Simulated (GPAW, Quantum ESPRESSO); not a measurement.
# Near-edge structure at the O K edge of HfPbO3 (Pm-3m), part 2 of 4

Do two independent programs agree on the O K edge of HfPbO3 (Pm-3m)? The same cell and functional are run with XSpectra and with GPAW.

Quantum ESPRESSO 7.5 and GPAW 26.7.0; core-hole supercells, plane-wave PAW LDA.

So far. Step 2 (The field without a hole (Quantum ESPRESSO)): The mesh shows a gap of 2.58 eV, so the hole is first treated in a charged cell, without the excited electron. Step 3 (Spectrum without a core hole, O atom 3 (Quantum …): Main maxima below 24 eV (height): 2.6 eV (2.10), 3.8 eV (1.39), 9.8 eV (2.00), 10.7 eV (2.26), 16.7 eV (1.31) and 21.5 eV (0.42).

## (6) The atom with a core hole (Quantum ESPRESSO)

Level of this step: all-electron atom with a core hole and its PAW potential, LDA, scalar-relativistic (Quantum ESPRESSO).

The final state has one core electron fewer, so a PAW data set is made for an atom with that hole.

File O.lda-n-kjpaw-1sch.ld1.in:

```
&input
   title='O', zed=8., rel=1, iswitch=3, dft='PZ',
   config='1s1 2s2 2p5'
/
&inputp
   file_pseudopw='O.lda-n-kjpaw-1sch.UPF', author='',
   lpaw=.true.,
   pseudotype=3,
   lloc=-1,
   rcloc=1.1,
   which_augfun='PSQ',
   rmatch_augfun_nc=.true.,
   nlcc=.true.,
   new_core_ps=.true.,
   rcore=0.7,
   tm=.true.,
   zval=7,
   lgipaw_reconstruction=.true., use_paw_as_gipaw=.true.
/
4
2S  1  0  2.00  0.00  1.00  1.30  0.0
2S  1  0  0.00  1.00  1.00  1.30  0.0
2P  2  1  5.00  0.00  0.90  1.35  0.0
2P  2  1  0.00  0.05  0.90  1.35  0.0
```

Started as:

```
$ ld1.x < O.lda-n-kjpaw-1sch.ld1.in > O.lda-n-kjpaw-1sch.ld1.out
```

The program printed:

```text
     [... banner and references ...]
PAW data will be used for GIPAW calculation
     --------------------------- All-electron run ----------------------------

     O
     scalar relativistic calculation

     atomic number is  8.00
     dft =PZ   lsd =0 sic =0 latt =0  beta=0.20 tr2=1.0E-14
     Exchange-correlation= PZ
                           (   1   1   0   0   0   0   0)
     mesh =1095 r(mesh) =  99.04343 a.u. xmin = -7.00 dx = 0.01250
     1 Ry =  13.60569312 eV, c = 137.03599908

     n l     nl                  e(Ry)          e(Ha)          e(eV)
     1 0     1S 1( 1.00)       -41.9355       -20.9678      -570.5619
     2 0     2S 1( 2.00)        -1.9275        -0.9637       -26.2246
     2 1     2P 1( 5.00)        -0.8665        -0.4332       -11.7888

     final scf error:  4.0E-15 reached in  24 iterations

     Etot =    -110.050736 Ry,     -55.025368 Ha,   -1497.316544 eV

     Ekin =     109.503055 Ry,      54.751527 Ha,    1489.864957 eV
     Encl =    -270.735536 Ry,    -135.367768 Ha,   -3683.544616 eV
     Eh   =      63.959833 Ry,      31.979916 Ha,     870.217855 eV
     Exc  =     -12.778088 Ry,      -6.389044 Ha,    -173.854739 eV

     normalization and overlap integrals

     s(1S/1S) =  1.000000  <r> =   0.1934  <r2> =    0.0503  r(max) =   0.1266
     s(1S/2S) = -0.000240
     s(2S/2S) =  1.000000  <r> =   1.0741  <r2> =    1.4086  r(max) =   0.8151
     s(2P/2P) =  1.000000  <r> =   1.0981  <r2> =    1.6070  r(max) =   0.7104

     ------------------------ End of All-electron run ------------------------

     --------------------- Generating PAW atomic setup --------------------

      Generating local potential from pseudized AE potential:
      Matching radius rcloc =   1.1000

[...]
(   1   1   0   0   0   0   0)
     mesh =1095 r(mesh) =  99.04343 a.u. xmin = -7.00 dx = 0.01250
     1 Ry =  13.60569312 eV, c = 137.03599908

     n l     nl                  e(Ry)          e(Ha)          e(eV)
[...]
final scf error:  4.0E-15 reached in  24 iterations

     Etot =    -110.050736 Ry,     -55.025368 Ha,   -1497.316544 eV

     Ekin =     109.503055 Ry,      54.751527 Ha,    1489.864957 eV
     Encl =    -270.735536 Ry,    -135.367768 Ha,   -3683.544616 eV
     Eh   =      63.959833 Ry,      31.979916 Ha,     870.217855 eV
     Exc  =     -12.778088 Ry,      -6.389044 Ha,    -173.854739 eV

     normalization and overlap integrals

     s(1S/1S) =  1.000000  <r> =   0.1934  <r2> =    0.0503  r(max) =   0.1266
     s(1S/2S) = -0.000240
     s(2S/2S) =  1.000000  <r> =   1.0741  <r2> =    1.4086  r(max) =   0.8151
     s(2P/2P) =  1.000000  <r> =   1.0981  <r2> =    1.6070  r(max) =   0.7104

     ------------------------ End of All-electron run ------------------------

     ---------------------- Testing the pseudopotential ----------------------

     O
     scalar relativistic calculation

     atomic number is  8.00   valence charge is  7.00
     dft = SLA  PZ   NOGX NOGC   lsd =0 sic =0 latt =0  beta=0.20 tr2=1.0E-14
     mesh =1095 r(mesh) =  99.04343 xmin = -7.00 dx = 0.01250

     n l     nl             e AE (Ry)        e PS (Ry)    De AE-PS (Ry)
     1 0     2S   1( 2.00)       -1.92747       -1.92748        0.00000
     2 1     2P   1( 5.00)       -0.86646       -0.86647        0.00001

     eps = 5.7E-18  iter =  4

     Etot =    -110.050736 Ry,     -55.025368 Ha,   -1497.316544 eV
     Etotps =   -50.907907 Ry,     -25.453954 Ha,    -692.637362 eV

     Ekin =      48.297585 Ry,      24.148792 Ha,     657.122117 eV
     Encl =    -128.150435 Ry,     -64.075217 Ha,   -1743.575486 eV
     Ehrt =      41.723026 Ry,      20.861513 Ha,     567.670689 eV
     Ecxc =     -12.778083 Ry,      -6.389042 Ha,    -173.854681 eV
     (Ecc =      -0.066544 Ry,      -0.033272 Ha,      -0.905381 eV)

     ---------------------- End of pseudopotential test ----------------------
```

Elapsed: 0.66 s, on 1 MPI rank of Arm Neoverse V1, shared host; peak memory 0.12 GiB.

Removing the core electron and adding it to the valence shell costs the free atom 530.6 eV.

## (7) Supercell with FCH, O atom 3 (Quantum ESPRESSO)

The holes are 5.9 Å apart. The excited electron is left out and a uniform background balances the charge.

File scf.in:

```
&control
   calculation='scf', prefix='x', pseudo_dir='../pp', outdir='tmp', tprnfor=.true.
/
&system
   ibrav=0, nat=10, ntyp=4, nbnd=48
   ecutwfc=50, ecutrho=360
   occupations='fixed'
   tot_charge=1
/
&electrons
   conv_thr=1.0e-07, electron_maxstep=120
   mixing_beta=0.5
/
ATOMIC_SPECIES
Pb 1.0 Pb.lda-dn-kjpaw.UPF
Hf 1.0 Hf.lda-spn-kjpaw.UPF
O0 1.0 O.lda-n-kjpaw-1sch.UPF
O 1.0 O.lda-n-kjpaw.UPF
CELL_PARAMETERS angstrom
  4.15548100 0.00000000 4.15548100
  0.00000000 4.15548100 4.15548100
  -4.15548100 0.00000000 4.15548100
ATOMIC_POSITIONS crystal
Pb   0.00000000 0.00000000 0.00000000
Pb   0.50000000 0.00000000 0.50000000
Hf   0.25000000 0.50000000 0.75000000
Hf   0.75000000 0.50000000 0.25000000
O0   0.00000000 0.50000000 0.50000000
O    0.50000000 0.50000000 0.00000000
O    0.50000000 0.00000000 0.00000000
O    0.00000000 0.00000000 0.50000000
O    0.00000000 0.50000000 0.00000000
O    0.50000000 0.50000000 0.50000000
K_POINTS automatic
4 4 4 0 0 0
```

Started as:

```
$ OMP_NUM_THREADS=1 mpirun --oversubscribe --bind-to none -np 4 pw.x -nk 4 -in scf.in > scf.out
```

The program printed:

```text
     [... banner and references ...]
[banner, memory and clock lines left out]
using ibrav=0 with symmetry is DISCOURAGED, use correct ibrav instead

     G-vector sticks info

     bravais-lattice index     =            0
     lattice parameter (alat)  =      11.1054  a.u.
     unit-cell volume          =     968.4796 (a.u.)^3
     number of atoms/cell      =           10
     number of atomic types    =            4
     number of electrons       =        88.00
     number of Kohn-Sham states=           48
     kinetic-energy cutoff     =      50.0000  Ry
     charge density cutoff     =     360.0000  Ry
     scf convergence threshold =      1.0E-07
     mixing beta               =       0.5000
     number of iterations used =            8  plain     mixing
     Exchange-correlation= SLA  PZ   NOGX NOGC
                           (   1   1   0   0   0   0   0)

     celldm(1)=  11.105425  celldm(2)=   0.000000  celldm(3)=   0.000000
     celldm(4)=   0.000000  celldm(5)=   0.000000  celldm(6)=   0.000000

     crystal axes: (cart. coord. in units of alat)
               a(1) = (   0.707107   0.000000   0.707107 )
               a(2) = (   0.000000   0.707107   0.707107 )
               a(3) = (  -0.707107   0.000000   0.707107 )

     reciprocal axes: (cart. coord. in units 2 pi/alat)
               b(1) = (  0.707107 -0.707107  0.707107 )
               b(2) = (  0.000000  1.414214 -0.000000 )
               b(3) = ( -0.707107 -0.707107  0.707107 )

     PseudoPot. #1 for Pb:     Pseudo is Projector augmented-wave + core cor, Zval = 14.0

     PseudoPot. #2 for Hf:     Pseudo is Projector augmented-wave + core cor, Zval = 12.0

     ../pp/O.lda-n-kjpaw-1sch.UPF
[...]
total energy              =   -3309.79972994 Ry
     estimated scf accuracy    <       0.00000019 Ry

     iteration # 18     ecut=    50.00 Ry     beta= 0.50
     Davidson diagonalization with overlap
     ethr =  2.11E-10,  avg # of iterations =  5.0

     End of self-consistent calculation

          k = 0.0000 0.0000 0.0000 (  5817 PWs)   bands (ev):

   -50.7665 -50.7645 -19.8254 -19.6509 -19.5696 -19.5696 -19.4535 -19.4535
   -11.0718  -7.1592  -6.6967  -6.4289  -6.3840  -6.3840  -6.1237  -6.0862
    -6.0516  -6.0399  -6.0399  -5.9739  -5.8987  -5.5994  -5.3765  -5.3765
     2.0398   2.8221   2.8221   3.1450   3.4533   4.9503   5.1226   5.5349
     5.8463   5.8463   6.5073   7.3889   7.3889   7.8278   8.3567   8.7309
     8.7309   9.1500   9.1500   9.4244  13.2607  13.2607  13.4389  14.4538

     [... bands of 12 further k-points ...]

     highest occupied, lowest unoccupied level (ev):     9.4463   11.5120

!    total energy              =   -3309.79972990 Ry
     total all-electron energy =   -144621.819862 Ry
     estimated scf accuracy    <       0.00000008 Ry

     The total energy is the sum of the following terms:
     one-electron contribution =    -133.41111565 Ry
     hartree contribution      =     132.27862116 Ry
     xc contribution           =    -191.87527561 Ry
     ewald contribution        =    -518.51702397 Ry
     one-center paw contrib.   =   -2598.27493584 Ry

     convergence has been achieved in  18 iterations

     Forces acting on atoms (cartesian axes, Ry/au):

     atom    1 type  1   force =     0.00000000    0.00000000    0.00000000
     atom    2 type  1   force =     0.00000000    0.00000000    0.00000000
     atom    3 type  2   force =    -0.00000000   -0.00000000    0.12441540
[...]
atom    9 type  4   force =     0.00000000    0.00000000    0.00000000
     atom   10 type  4   force =     0.00000000    0.00000000   -0.00000000

     Total force =     0.175950     Total SCF correction =     0.000139

     XML data file, charge density, pseudopotentials, collected wavefunctions
```

Wall time 67 s (4 MPI ranks); peak memory 0.24 GiB.

Energy with the hole: -1967680.100 eV, cores included.

## (8) Spectrum with FCH, O atom 3 (Quantum ESPRESSO)

The Lanczos recursion gives the spectrum without computing empty bands; each polarisation needs a run of its own on the full k mesh. xe0 is set between filled and empty states, and states below it are cut. The file of filecore holds the core orbital, taken from the hole-free data set.

File xspectra.in:

```
&input_xspectra
   calculation='xanes_dipole', edge='K'
   prefix='x', outdir='tmp', xiabs=3, xe0=10.4792
   xonly_plot=.false., x_save_file='xanes.sav'
   xniter=3000, xcheck_conv=20, xerror=0.005
   xcoordcrys=.false., xepsilon(1)=1, xepsilon(2)=0, xepsilon(3)=0
/
&plot
   xnepoint=413, xemin=-10, xemax=45, terminator=.true., cut_occ_states=.true.
   xgamma=0.4
/
&pseudos
   filecore='../O.wfc'
/
&cut_occ
   cut_desmooth=0.1, cut_stepl=0.05, cut_stepu=0.05, cut_ierror=1e-5
/
6 6 6 0 0 0
```

xspectra_1.in, as its differences from xspectra.in of step 8:

```diff
@@ -5,3 +5,3 @@
    xniter=3000, xcheck_conv=20, xerror=0.005
-   xcoordcrys=.false., xepsilon(1)=1, xepsilon(2)=0, xepsilon(3)=0
+   xcoordcrys=.false., xepsilon(1)=0, xepsilon(2)=0, xepsilon(3)=1
 /
```

Started as:

```
$ OMP_NUM_THREADS=1 mpirun --oversubscribe --bind-to none -np 4 xspectra.x -nk 4 -in xspectra.in > xspectra.out
```

The program printed:

```text
     [... banner and references ...]
Reading input_file

     calculation: xanes_dipole

     xepsilon  [cartesian coordinates]:   1.000000   0.000000   0.000000

     xonly_plot: FALSE
        => complete calculation: Lanczos + spectrum plot

     filecore (core-wavefunction file): ../O.wfc

     main plot parameters:
        cut_occ_states: TRUE
        gamma_mode:  constant
        -> using xgamma [eV]:  0.40
        xemin [eV]: -10.00
        xemax [eV]:  45.00
        xnepoint:  413
        xe0 [eV]:  10.479200 (energy zero read in input file)

     WARNING: variable ef_r is obsolete

                      Reading SCF save directory: x.save

     tmp/x.save/

     Exchange-correlation= PZ
                           (   1   1   0   0   0   0   0)

     G-vector sticks info

                           Getting the Fermi energy

     From SCF save directory:
        ehomo [eV]:    9.4463 (highest occupied level)
        elumo [eV]:   11.5120 (lowest occupied level)
        ef    [eV]:    9.4463

     -> ef (in eV) will be written in x_save_file

                           Energy zero of the spectrum

     -> ef will NOT be used as energy zero of the spectrum
       (because xe0 read in input file)

     G-vector sticks info

     bravais-lattice index     =            0
     lattice parameter (alat)  =      11.1054  a.u.
     unit-cell volume          =     968.4796 (a.u.)^3
     number of atoms/cell      =           10
     number of atomic types    =            4
     number of electrons       =        88.00
     number of Kohn-Sham states=           48
     kinetic-energy cutoff     =      50.0000  Ry
     charge density cutoff     =     360.0000  Ry
     Exchange-correlation= PZ
                           (   1   1   0   0   0   0   0)

     celldm(1)=  11.105425  celldm(2)=   0.000000  celldm(3)=   0.000000
     celldm(4)=   0.000000  celldm(5)=   0.000000  celldm(6)=   0.000000

     crystal axes: (cart. coord. in units of alat)
               a(1) = (   0.707107   0.000000   0.707107 )
               a(2) = (   0.000000   0.707107   0.707107 )
               a(3) = (  -0.707107   0.000000   0.707107 )

     reciprocal axes: (cart. coord. in units 2 pi/alat)
               b(1) = (  0.707107 -0.707107  0.707107 )
               b(2) = (  0.000000  1.414214 -0.000000 )
               b(3) = ( -0.707107 -0.707107  0.707107 )

     PseudoPot. #1 for Pb:     Pseudo is Projector augmented-wave + core cor, Zval = 14.0

     PseudoPot. #2 for Hf:     Pseudo is Projector augmented-wave + core cor, Zval = 12.0

     ../pp/O.lda-n-kjpaw-1sch.UPF
     Pseudo is Projector augmented-wave + core cor, Zval =  7.0
     Shape of augmentation charge: PSQ
     Using radial grid of 1095 points,  4 beta functions with:
                l(1) =   0
                l(2) =   0
                l(3) =   1
                l(4) =   1
     Q(r) pseudized with 0 coefficients

     ../pp/O.lda-n-kjpaw.UPF
     Pseudo is Projector augmented-wave + core cor, Zval =  6.0
     Shape of augmentation charge: PSQ
     Using radial grid of 1095 points,  4 beta functions with:
                l(1) =   0
                l(2) =   0
                l(3) =   1
                l(4) =   1
     Q(r) pseudized with 0 coefficients

     atomic species   valence    mass     pseudopotential
     Pb               14.00     1.00000     Pb( 1.00)
     Hf               12.00     1.00000     Hf( 1.00)
     O0                7.00     1.00000     O ( 1.00)
     O                 6.00     1.00000     O ( 1.00)

     16 Sym. Ops., with inversion, found

   Cartesian axes

     site n.     atom                  positions (alat units)
         1        Pb     tau(   1) = (   0.0000000   0.0000000   0.0000000  )
         2        Pb     tau(   2) = (   0.0000000   0.0000000   0.7071068  )
         3        Hf     tau(   3) = (  -0.3535534   0.3535534   1.0606602  )
         4        Hf     tau(   4) = (   0.3535534   0.3535534   1.0606602  )
         5        O0     tau(   5) = (  -0.3535534   0.3535534   0.7071068  )
[...]
8        O      tau(   8) = (  -0.3535534   0.0000000   0.3535534  )
         9        O      tau(   9) = (   0.0000000   0.3535534   0.3535534  )
        10        O      tau(  10) = (   0.0000000   0.3535534   1.0606602  )

     number of k points=   216

     Number of k-points >= 100: set verbosity='high' to print them.

     Dense  grid:   111643 G-vectors     FFT dimensions: (  72,  72,  72)

     Smooth grid:    45911 G-vectors     FFT dimensions: (  50,  50,  50)

     The potential is recalculated from file :
     tmp/x.save/charge-density

     Starting wfcs are   62 atomic wfcs
     Checking if some PAW data can be deallocated...

               Reading core wavefunction file for the absorbing atom

     ../O.wfc successfully read

                              Attributing the PAW radii
                     for the absorbing atom [units: Bohr radius]

        PAW proj 1: r_paw(l= 0)= 1.95  (1.5*r_cut)
        PAW proj 2: r_paw(l= 0)= 1.95  (1.5*r_cut)
        PAW proj 3: r_paw(l= 1)= 2.03  (1.5*r_cut)
        PAW proj 4: r_paw(l= 1)= 2.03  (1.5*r_cut)

        NB: The calculation will not necessary use all these r_paw values.
            - For a edge in the electric-dipole approximation,
              only the r_paw(l=1) values are used.
            - For a K edge in the electric-quadrupole approximation,
              only the r_paw(l=2) values are used.

            - For a L2 or L3 edge in the electric-quadrupole approximation,

              all projectors (s, p and d) are used.

     init_gipaw_1: projectors nearly linearly dependent:
     ntyp =  2, l/n1/n2 =  1 2 1  0.99844457
     init_gipaw_1: projectors nearly linearly dependent:
     ntyp =  2, l/n1/n2 =  2 2 1  0.99883522

                          Starting XANES calculation
                     in the electric dipole approximation

     Method of calculation based on the Lanczos recursion algorithm
        - STEP 1: Construction of a kpoint-dependent Lanczos basis,
          in which the Hamiltonian is tridiagonal (each 'iter'
          corresponds to the calculation of one more Lanczos vector)
        - STEP 2: Calculation of the cross-section as a continued fraction
          averaged over the k-points.

     ... Begin STEP 1 ...

        Radial transition matrix element(s) used in the calculation of the
        initial vector of the Lanczos basis (|tilde{phi}_abs> normalized)
        | For PAW proj. (l=1) #1: radial matrix element =   0.161351071
        | For PAW proj. (l=1) #2: radial matrix element =   0.207521030

NB: the    54 k-point are not all listed below because npool=  4
        |-------------------------------------------------------------
        ! k-point #     1:  ( 0.0000,  0.0000,  0.0000),  0.0093,   1
        |-------------------------------------------------------------
 okvan= T
        |   Norm of the initial Lanczos vector: 0.11108497E+00
        |   Estimated error at iter     20:   1.00551401
        |   Estimated error at iter     40:   0.55163597
        |   Estimated error at iter     60:   0.21604348
        |   Estimated error at iter     80:   0.14420336
        |   Estimated error at iter    100:   0.08880174
[...]
!   => CONVERGED at iter    160 with error=  0.00239339
        |-------------------------------------------------------------
        ! k-point #     2:  (-0.1179, -0.1179,  0.1179),  0.0093,   1
        |-------------------------------------------------------------
 okvan= T
        |   Norm of the initial Lanczos vector: 0.11107890E+00
[...]
!   => CONVERGED at iter    400 with error=  0.00409887
        |-------------------------------------------------------------
     [... 51 further k-points ...]
        ! k-point #    54:  (-0.4714, -0.2357,  0.7071),  0.0093,   1
        |-------------------------------------------------------------
 okvan= T
        |   Norm of the initial Lanczos vector: 0.11106373E+00
[...]
|   Estimated error at iter    320:   0.01896926
        |   Estimated error at iter    340:   0.01430880
        |   Estimated error at iter    360:   0.01342667
        !   => CONVERGED at iter    380 with error=  0.00487055

     Results of STEP 1 successfully written in x_save_file
     x_save_file name:
     ->  xanes.sav
     x_save_file version:  2

     ... End STEP 1 ...

     ... Begin STEP 2 ...

     The spectrum is calculated using the following parameters:
        xe0 [eV]:   10.4792
        the occupied states are elimintate from the spectrum
        xemin [eV]: -10.00
        xemax [eV]:  45.00
        xnepoint:  413
        constant broadening parameter [eV]:    0.400
        Core level energy [eV]:  -543.1
         (from electron binding energy of neutral atoms in X-ray data booklet)

     Cross-section successfully written in xanes.dat

     ... End STEP 2 ...

                                END JOB XSpectra
```

Run time: 4.5 min. Hardware: 4 MPI ranks; peak memory 0.18 GiB; 18 min of CPU time.

The O K spectrum, O atom 3, full core hole (charged cell) (energy from the lowest empty level; intensity scaled to a mean of 1 over the first 20 eV; the points at xe0, where the cut of filled states can leave a spike, are interpolated):

```csv
E (eV),intensity
-2.0,0.06
-0.5,0.14
1.0,1.09
2.5,1.18
4.0,0.89
5.5,0.42
7.0,0.94
8.5,1.71
10.0,1.66
11.5,0.99
13.0,0.62
14.5,0.63
16.0,1.34
17.5,0.99
19.0,0.54
20.5,0.33
22.0,0.39
23.5,0.44
25.0,0.60
26.5,0.60
28.0,0.78
29.5,1.02
31.0,1.47
```

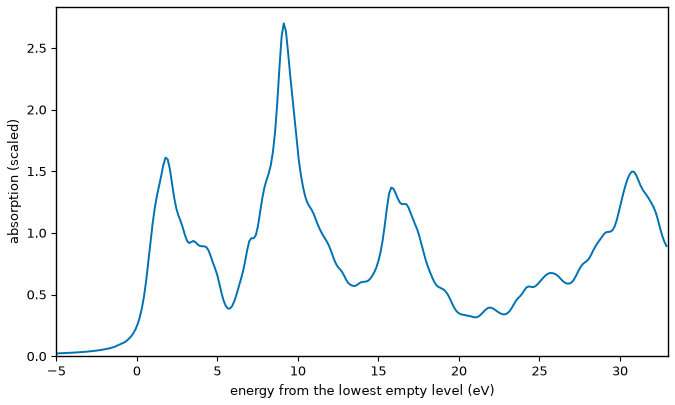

The O K edge, O atom 3, full core hole (charged cell): main maxima at 1.8, 9.1 and 15.8 eV.

Main maxima below 24 eV (height): 1.8 eV (1.61), 9.1 eV (2.70), 15.8 eV (1.37) and 21.9 eV (0.39). 

The hole costs E(hole) − E(ground) = 522.00 eV, and the lowest empty level of the hole cell lies at 11.51 eV, which puts the zero at 533.51 eV. One term is added: -8.83 eV, since the hole is spin-paired here and a spin-polarised one costs that much less in the free atom (computed apart). The photon energy is then 524.68 eV. The functional and the charged cell's background leave an error in such absolute values: in the free atom LDA prices this hole 4.1 eV below PBE (computed apart), and PBE is itself good to a few eV.

[end of part 2 of 4]

[Banner, clock and machine lines of the logs are left out without a mark of their own.]

[Logs are printed without paths, hosts, clocks, repeated set-up lines and the standing remarks that a program may print on its own settings, such as how far it seeks lower states.]

[Hosts, paths, dates, database ids (printed as entryN), source tags and the programs' standing remarks are cut or masked in the printed files.]

[Lists of maxima count a maximum above −3 eV only where it reaches 4 % of the highest in the window and stands out from its surroundings by 2 % of it (1.5 % where it reaches 55 %); shoulders and weaker maxima are passed over, and of the rest the first, up to two pre-edge ones and the few strongest are named.]
